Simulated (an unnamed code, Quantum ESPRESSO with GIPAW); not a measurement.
# Al2O3: which site gives which 17O line?

The values are calculated: DFT, PBEsol, plane-wave PAW (pslibrary 1.0.0 recipes), scalar-relativistic, GIPAW shieldings (Quantum ESPRESSO with GIPAW, a patched development version); field gradients by the unnamed code. Shieldings are without the macroscopic shape term, which is common to all sites.

```
CELL_PARAMETERS angstrom
4.61378 0.00000 0.00000
0.00000 9.56328 0.00000
0.00000 0.00000 3.11986
ATOMIC_POSITIONS crystal
Al 0.06379 0.82771 0.00000
Al 0.93621 0.17229 0.00000
Al 0.56379 0.67229 0.50000
Al 0.43621 0.32771 0.50000
O 0.50000 0.50000 0.50000
O 0.23160 0.77205 0.50000
O 0.26840 0.27205 0.00000
O 0.73160 0.72795 0.00000
O 0.00000 0.00000 0.00000
O 0.76840 0.22795 0.50000
```

The cell is a computed entry of the Materials Project; it need not be the form that is stable at ambient conditions. The coordinates shown are those after relaxation (atoms relaxed).

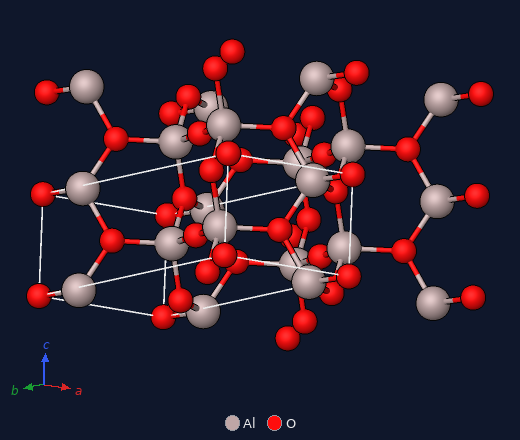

The structure (aluminium light grey, oxygen red). Bonds to atoms that aren't drawn are left out. 2×1×2 cells are drawn. Some periodic images of atoms are drawn too.

The O sites:

```tsv
site	atom no.	atoms in cell	site symmetry	surroundings	bonds (Å)
O(1)	5	2	2/m	bridging Al-O-Al, 180°	1.674
O(2)	6	4	m	tricluster; 3 neighbours	1.81 to 1.82
```

The lines to be assigned:

```tsv
line	σ_iso (ppm)	relative area	span (ppm)	skew	|C_Q| (MHz)	η_Q
A	216.0	1	83.2	0.12	3.08	0.24
B	210.3	2	54.6	-0.34	3.91	0.33
```

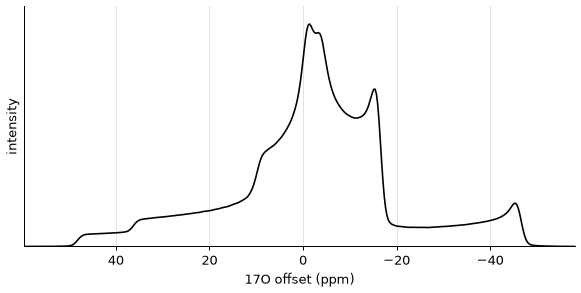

Simulated spectrum: 17O static powder, 20 T (115.5 MHz), central transition to second order, lines broadened by 1.9 ppm; the axis counts ppm from the isotropic position of the most shielded site, as −Δσ; rigid lattice, with dipolar and J couplings and satellite transitions left out. Most prominent maxima (ppm: height): -1.4: 1.00, -15.4: 0.71, -45.5: 0.19.

**Question.** Which site gives which line?

The calculated assignment is A is O(1) (bridging Al-O-Al, 180°); B is O(2) (tricluster; 3 neighbours). The areas settle A and B, whose multiplicities are unique. The kinds of oxygen differ: bridging Al-O-Al (O(1)) has σ near 216 ppm and |C_Q| near 3.1 MHz; tricluster (O(2)) has σ near 210 ppm and |C_Q| near 3.9 MHz.

Measured cost of this study's runs, whether or not they are used above (PBEsol, Al2O3, 10 atoms), on shared hosts:

| program | run | k-mesh | cutoff | hardware | runs | wall time |
| --- | --- | --- | --- | --- | --- | --- |
| unnamed code | SCF and fields at the nuclei | 4×2×6 | 420 eV | 4 threads of Arm Neoverse V2 | 1 | 1.5 s |
| unnamed code | relaxation of atoms | 5×3×7 | 420 eV | 4 threads of Arm Neoverse V2 | 1 | 13 s |
| unnamed code | SCF and fields at the nuclei | 5×3×7 | 420 eV | 4 threads of Arm Neoverse V2 | 1 | 1.8 s |

Each time is that of one step. Some steps read the files of earlier runs, which need not all be listed here.

[Banner, clock, file and message-heading lines were taken out of the pw.x and gipaw.x logs.]

[Logs are printed without paths, hosts, clocks, repeated set-up lines and the standing remarks that a program may print on its own settings, such as how far it seeks lower states.]

[Hosts, paths, dates, database ids (printed as entryN), source tags and the programs' standing remarks are cut or masked in the printed files.]

[This study's Quantum ESPRESSO runs used a patched development version (8.0dev).]
